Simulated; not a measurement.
# Magnons of NiPS₃

NiPS₃ in the monoclinic space group C2/m, with a = 5.820 Å, b = 10.084 Å, c = 6.896 Å and β = 106.2°. Magnons computed with PBE with a Hubbard term (U − J = 6.0 eV on Ni, a chosen value on which the result depends), from exchange couplings between the atomic moments.

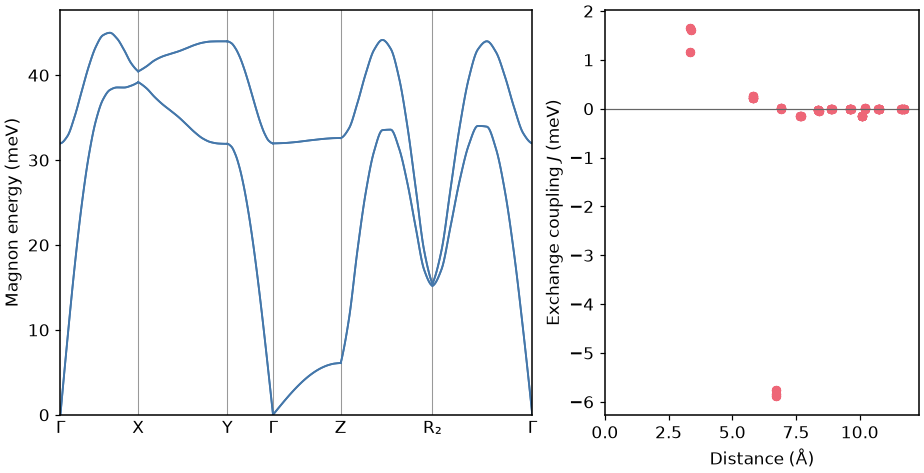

The order computed is antiferromagnetic, with moments of 1.49 μB on Ni. Of the magnetic orders that were compared for this material it has the lowest energy; the real crystal may still order differently. Four branches, one for each magnetic atom of the cell and coinciding in pairs, reach up to 45.0 meV, between X and Γ, about 36 % of the way from X. From Γ towards X the energy starts out roughly in proportion to the wavevector, as it should in an antiferromagnet. The right-hand panel shows the strongest couplings. The largest, −5.9 meV between Ni atoms 6.72 Å apart, favours antiparallel moments. Energies are minus the sum of J e·e′ over all pairs, each counted twice, with unit vectors e. The energy of a magnon is set by couplings divided by the moment that turns. Here that is 1.9 μB an atom, more than the 1.5 μB inside the region counted as the atom: part of the spin density lies outside it. The path runs in the Brillouin zone of the magnetic cell, which is smaller than that of the crystal. Spin–orbit coupling, which would open a small gap at Γ, is left out.

Run time: 33 min on 4 threads of Arm Neoverse V1, shared host (SCF, exchange couplings and bands, from a saved state, PBE+U, spin-polarised, NiPS3, 20 atoms, k-mesh 6×3×4, cutoff 420 eV). The earlier runs whose files it reads are not counted.
